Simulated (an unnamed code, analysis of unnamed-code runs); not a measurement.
# V_O (site 2) (0) in a 96-atom cell of TiAl2O5 (Cmcm), part 2 of 2

One charge state (0) of a vacancy in TiAl2O5 (Cmcm), run in a cell of 96 host atoms with 1 O taken out.

unnamed code; plane-wave PAW DFT, PBEsol; relaxation and single points of a defect supercell.

So far: The structure; Geometry, PBEsol.

## Step 3: Levels and charges at this geometry

Level of this step: plane-wave PAW DFT, PBEsol; single point of a neutral defect supercell on the structure relaxed with PBEsol (unnamed code).

This run also reports how far each state near the gap is spread, and the spin density at the nuclei.

Contents of q0_M2.point/input.yaml:

```yaml
crystal:
  checkpoint: "../q0_M2.relax_smeared.run"
  host: checkpoint
basis:
  ecutwfc: 420
  xc_grid: 2
hamiltonian:
  xc: pbesol
kpoints:
  mp_grid: { grid: [1, 1, 1] }
magnetization:
  spin_polarized: true
  initial_magnetization: 2
  spin_locking: { lock_magnetization: hard }
scf:
  occupations: { method: fermi_dirac, width: 0.01 }
  max_iter: 80
output:
  forces: true
  eigenvalues: true
  charged_corrections:
    epsilon: [4.04, 4.01, 4.42]
    static_epsilon: [10.47, 9.5, 23.16]
    defect_position: [0.395883, 0.687649, 0.433257]
  eigenstates: { localisation: true }
  populations: true
  efg: {}
  band_densities: [{ bands: [v1, v1] }, { bands: [c1, c1] }]
  write_density: true
  write_potential: true
  volumetric_format: npy
  elf: true
checkpoint:
  read: "../q0_M2.relax_smeared.run"
  write: "../q0_M2.point.run"
  compress: false
  write_wavefunctions: false
  write_every: 100000
```

Launch:

```console
$ dft run input.yaml --threads 4 --pin off --max-ram 7536MiB --backend cpu --events-out ev --progress --plain --runs-dir out
```

Numbers of over 12 decimals in the logs are rounded to 6 here.

The program printed:

```text
[...]
crystal.checkpoint: the structure is that of <dir>, a `relax` run, at its step 6: its result, under pbesol at a charge of 0 e; 95 atoms read, 0 with a starting moment; crystal.structure_sha256 for this input is
[...]
Crystal: 95 atoms, lattice volume = 975.729 Å³
Basis set: ecut = 420 eV, 19047 PW (Γ), exchange–correlation on 150×144×144 points (8 copies of the dense FFT grid, shifted against one another)
Bands: 381, of which v1, the nominal top of the filled ones, is band 285 counted from 1 (284 counted from 0)
Symmetry: 1 space group operations
[...]
k-points: 1
[...]
Stability of the state it starts from, as read at its close in the collinear treatment: not read negative (Ritz values of 1 − χ₀K, real part plus size of imaginary part, from 1.1 to 1.2, by its mixing steps under no symmetry); [...]
Starting moments: Σ|m| = 2 μB on 95 of 95 sites; this step starts from the density that it was given
[...]
SCF iter   1: F=—  HF=-75504.411737 eV  |F-HF|=—  |Δ(HF+E_count)|=         —  Δρ=5.02e-7 (↑5.02e-7 ↓3.36e-7)  dr2=8.12e-9  dr2_m=2.53e-10  M=2.000 μB ∫|m|=2.221 μB  β_m=0.30  ethr=4.49e-12  ⟨swp⟩=4.0  Hψ=1910  notcnv=0
[...]
SCF iter   2: F=-75504.411737 eV  HF=-75504.411737 eV  |F-HF|=4.22e-10  |Δ(HF+E_count)|=  2.47e-10  Δρ=3.02e-7 (↑3.02e-7 ↓2.10e-7)  dr2=2.69e-9  dr2_m=1.24e-10  M=2.000 μB ∫|m|=2.221 μB  ethr=1.42e-12  ⟨swp⟩=6.5  Hψ=3307  notcnv=0
SCF 1 converged in 2 iterations: F = -75504.411737 eV  dr2 = 2.69e-9
[...]
SCF converged after 2 iterations
[...]
Magnetization: 2.0000 μB (286.0000 up, 284.0000 down)
Absolute magnetization: 2.2212 μB (∫|ρ↑−ρ↓|, with the PAW one-centre terms)
[...]
Per-site moments (μB) at R_I (Å): [(0.065738, 0.760238), (0.057092, 0.758304), (0.000126465, 0.758083), [... 92 left out ...]
Free energy (F): -75504.411737 eV
[...]
Internal energy: -75504.411729 eV  (E = F + TS)
E sigma→0 (E₀):  -75504.411733 eV
Entropy (-TS):   -0.000008 eV (-0.000 meV/atom)
Fermi energy:    9.907590 (↑ 9.913802, ↓ 8.373897) eV
[...]
--- Forces (eV/Å), atoms counted from 1 ---
  atom   1  Ti     0.00057650     0.00035059     0.00164309
  atom   2  Ti     0.00031803    -0.00050601    -0.00111442
  [... 19 atoms left out ...]
  atom  22  Al    -0.00168848    -0.00024275     0.00004868
  [... 2 atoms left out ...]
  atom  25  O     -0.00120768    -0.00013966    -0.00076085
  [... 3 atoms left out ...]
  atom  29  O      0.00206653     0.00013424    -0.00141971
  [... 19 atoms left out ...]
  atom  49  Ti     0.00412641    -0.00260821     0.00135703
  [... 3 atoms left out ...]
  atom  53  Al    -0.00130390    -0.00025892     0.00068266
  atom  54  Al    -0.00004855    -0.00002121     0.00051944
  [... 2 atoms left out ...]
  atom  57  O      0.00062887    -0.00024268     0.00004354
  [... 2 atoms left out ...]
  atom  60  O      0.00278025     0.00014847     0.00131030
  [... 1 atom left out ...]
  atom  62  O     -0.00232303    -0.00002709    -0.00112196
  atom  63  O     -0.00177042     0.00034873     0.00166302
  [... 32 atoms left out ...]
  max |Σ_I F_I| component: 2.29e-5 eV/Å
--- PAW observables at the nuclei: V_zz in 10²¹ V/m², potentials from the cell's mean, atoms counted from 1 ---
  [... 42 lines on atoms farther from the defect left out ...]
  atom  22  Al V_zz =    -1.904484   η = 0.9992   by run symmetry: allowed
            electrostatic potential = -1229.651454 V   contact ρ = 10037.745671 e/Å³   contact ρ_s (e/Å³): all electrons +0.571662, valence +0.582702
  [... 4 lines on atoms farther from the defect left out ...]
  atom  25  O  V_zz =    +3.164808   η = 0.9261   by run symmetry: allowed
[...]
atom  29  O  V_zz =    -3.060402   η = 0.7215   by run symmetry: allowed
[...]
atom  49  Ti V_zz =    -3.444441   η = 0.5444   by run symmetry: allowed
[...]
atom  53  Al V_zz =    +1.463018   η = 0.9449   by run symmetry: allowed
[...]
atom  54  Al V_zz =    -1.860555   η = 0.9812   by run symmetry: allowed
[...]
atom  57  O  V_zz =    +3.196624   η = 0.9264   by run symmetry: allowed
[...]
atom  60  O  V_zz =    -3.064955   η = 0.7016   by run symmetry: allowed
[...]
atom  62  O  V_zz =    +2.345585   η = 0.7829   by run symmetry: allowed
[...]
atom  63  O  V_zz =    +0.974157   η = 0.4526   by run symmetry: allowed
[...]
--- Band table (eV) ---
[...]
--- Löwdin populations: 95 sites ---
  site symbol       q [e]    m [muB]
     0     Ti     10.5833     0.1017
     1     Ti     10.5838     0.0885
  [... 19 atoms left out ...]
    21     Al      1.8710     0.1650
  [... 2 atoms left out ...]
    24      O      6.7859     0.0252
  [... 3 atoms left out ...]
    28      O      6.6681     0.0085
  [... 19 atoms left out ...]
    48     Ti     10.6545     0.2555
  [... 3 atoms left out ...]
    52     Al      1.7983     0.0571
    53     Al      1.8785     0.1742
  [... 2 atoms left out ...]
    56      O      6.7860     0.0259
  [... 2 atoms left out ...]
    59      O      6.6672     0.0099
  [... 1 atom left out ...]
    61      O      6.6793     0.0184
    62      O      6.6844     0.0004
  [... 32 atoms left out ...]
  spilling = 0.006313 (of n_electrons = 570.000000)
--- Band densities, each state counted as filled ---
  window                                       electrons  max residual (eV)  cut levels
  bands: [v1, v1]                    1.000000 + 1.000000             2.2e-5           0
  bands: [c1, c1]                    1.000000 + 1.000000             2.0e-5           0
```

It took 27 s on 4 threads of Intel Xeon Platinum 8488C (Sapphire Rapids), shared host; peak memory 2.2 GiB.

From eigenstates.tsv, first k-point; energies on the run's zero. The participation number counts the atoms that a state is spread over, of 95; bands count from 0.

```csv
spin,band,energy (eV),occupation,participation,largest share on,share
down,278,6.376,1.00,27.8,O70,0.07
down,279,6.406,1.00,38.4,O40,0.05
down,280,6.451,1.00,46.3,O79,0.04
down,281,6.473,1.00,46.5,O44,0.04
down,282,6.500,1.00,41.0,O78,0.04
down,283,6.740,1.00,50.2,O91,0.03
down,284,10.008,0.00,18.4,Ti34,0.08
down,285,10.042,0.00,15.6,Ti49,0.17
down,286,10.207,0.00,19.0,Ti33,0.10
down,287,10.237,0.00,10.3,Ti17,0.16
down,288,10.244,0.00,19.2,Ti34,0.09
up,280,6.444,1.00,46.3,O42,0.04
up,281,6.469,1.00,46.8,O44,0.04
up,282,6.496,1.00,41.3,O78,0.04
up,283,6.740,1.00,49.9,O91,0.03
up,284,9.255,1.00,12.8,Ti49,0.17
up,285,9.811,1.00,18.5,Ti18,0.08
up,286,10.017,0.00,12.9,Ti17,0.13
up,287,10.061,0.00,9.3,Ti33,0.20
up,288,10.076,0.00,9.8,Ti34,0.20
up,289,10.162,0.00,10.3,Ti18,0.20
up,290,10.179,0.00,8.0,Ti49,0.30
```

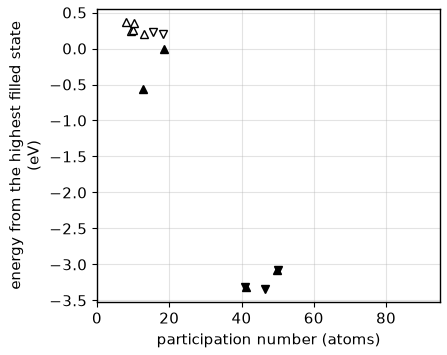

States next to the filling edge at the first k-point: energy against spread. Filled marks are occupied, open marks empty; triangles up and down are the spins.

Under PBEsol at the zone centre alone, the highest filled state is spin up, spread over 19 of 95 atoms, and the lowest empty one, 0.20 eV above it, is spin down, spread over 18 of 95 atoms.

Löwdin populations of the atoms near the centre, and their excess over far atoms of the same element, which can also hold differences between inequivalent host sites (the log counts sites from 0):

```csv
atom,distance from the centre (Å),electrons,excess
Al54,1.96,1.878,0.099
Al22,1.97,1.871,0.092
Al53,2.16,1.798,0.019
Ti49,2.18,10.655,0.070
O25,2.36,6.786,0.067
O57,2.37,6.786,0.067
O29,2.45,6.668,-0.051
O60,2.46,6.667,-0.052
```

The largest moments in the atoms' spheres: Ti49 0.12, Ti18 0.08, Ti50 0.08, Ti17 0.08, Ti80 0.08, Ti81 0.07 μB.

Isotropic hyperfine couplings from the contact spin densities (Fermi contact term with core polarisation, no dipolar part), the largest:

```csv
atom,isotope,distance from the centre (Å),contact spin density (e/Å³),A (MHz)
Al54,27Al,1.96,0.644,55.6
Al22,27Al,1.97,0.572,49.4
O25,17O,2.36,0.349,-15.7
O57,17O,2.37,0.340,-15.3
O60,17O,2.46,0.262,-11.8
O29,17O,2.45,0.248,-11.1
O58,17O,3.96,0.220,-9.9
Al36,27Al,5.61,0.109,9.4
Al38,27Al,4.24,0.0843,7.3
O47,17O,2.85,0.129,-5.8
```

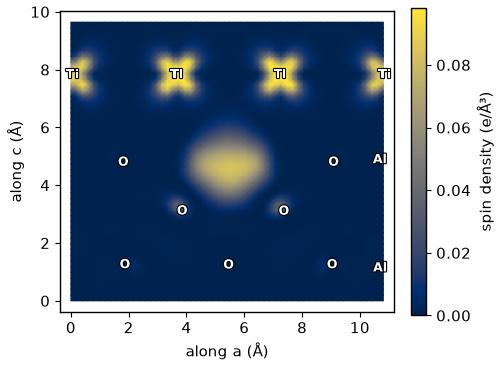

Spin density in the ac plane at fractional y = 0.688, through the centre, with atoms of Ti and O and Al within 0.45 Å of it.

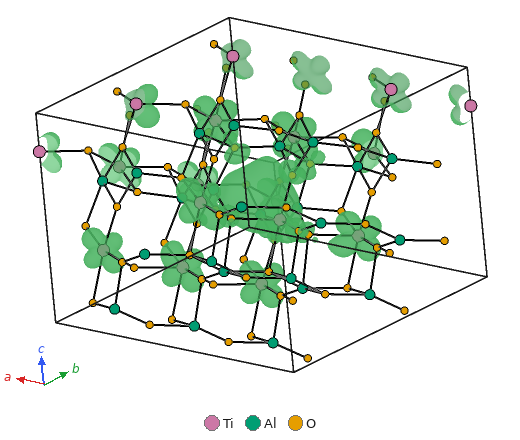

Surface of spin density = 0.011 e/Å³, which holds about 70 % of the integral of its size. Bonds to atoms that aren't drawn are left out.

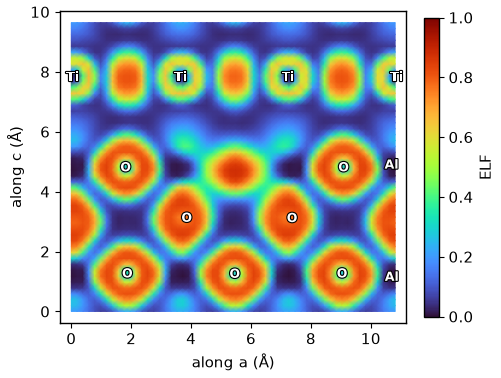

ELF in the ac plane at fractional y = 0.688, through the centre, with atoms of Ti and O and Al within 0.45 Å of it. It is the smooth field of the valence electrons, not physical close to the nuclei.

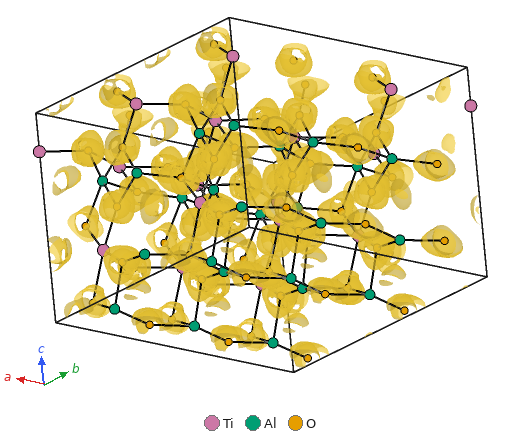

Surface of ELF = 0.81. Bonds to atoms that aren't drawn are left out.

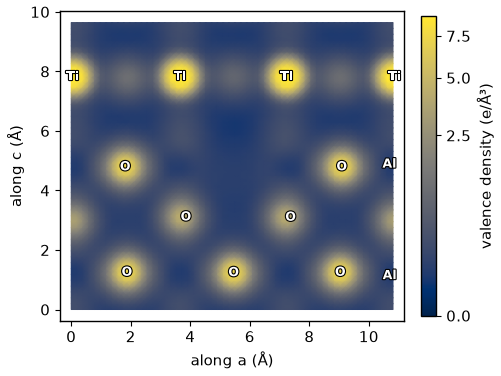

Valence density in the ac plane at fractional y = 0.688, through the centre, with atoms of Ti and O and Al within 0.45 Å of it. It is the smooth field of the valence electrons, not physical close to the nuclei. The colour scale is stretched toward low values.

From the caveats of place-levels on the PBEsol run of this state at the zone centre alone, each cut to its opening words:

- charge 0 (2 μB): its only k-point is the zone centre, where a defect's energies can be off by tenths of an eV or more
- charge 0 (2 μB): flagged: stability check not made

## Step 4: Summary of results

```json
{"charge": "0", "total moment": "2.00 μB, locked in the input", "energy over the lowest state of this charge, uncorrected": "0.18 eV", "energy gained in the first finished relaxation of this state as set up": "1.69 eV, from the randomly displaced start", "largest displacement from the ideal sites": "0.16 Å", "atoms nearest to the centre": "Al 1.96, Al 1.97, Al 2.16, Ti 2.18, O 2.36, O 2.37 Å", "highest filled state at the first k-point": "spin up, spread over 19 of 95 atoms", "lowest empty state at the first k-point": "0.20 eV above it, spin down, spread over 18 of 95 atoms", "largest contact hyperfine coupling": "56 MHz (27Al, Al54)"}
```

What this shows: At charge 0 the cell relaxes by 1.69 eV from its start (a figure that depends in part on that start) in its first finished relaxation; after the last one (PBEsol) atoms stand up to 0.16 Å from the ideal sites; at the first k-point the highest filled state is spread over 19 of 95 atoms and the lowest empty one lies 0.20 eV above it. place-levels (PBEsol) holds charge 0 at 0 μB (lowest) and 2 μB (0.18 eV over the lowest), and puts (+1/0) at 2.74 eV above the valence top, with a gap of 3.02 eV. Another run of this charge, with another spin or start, lies 0.18 eV lower under PBEsol at the zone centre alone, a margin that sampling or further relaxation can turn. The energy fell by 1.686 eV from the randomly displaced start; against the sites as typed, Al53 ends farthest off, by 0.16 Å. What this leaves open: sampling at the zone centre alone can move energies of charged and open-shell states by tenths of an eV or more in cells of this size; PBEsol makes the gap too small and tends to spread out bound carriers.

[Logs are printed without paths, hosts, clocks, repeated set-up lines and the standing remarks that a program may print on its own settings, such as how far it seeks lower states.]

[Hosts, paths, dates, database ids (printed as entryN), source tags and the programs' standing remarks are cut or masked in the printed files.]

[A defect's name tells the site on which it was built; relaxed atoms can leave that site.]

[For some hosts the program warned that the k-mesh of the response run may be too coarse for force constants and the static dielectric constant; such warnings are not shown here.]
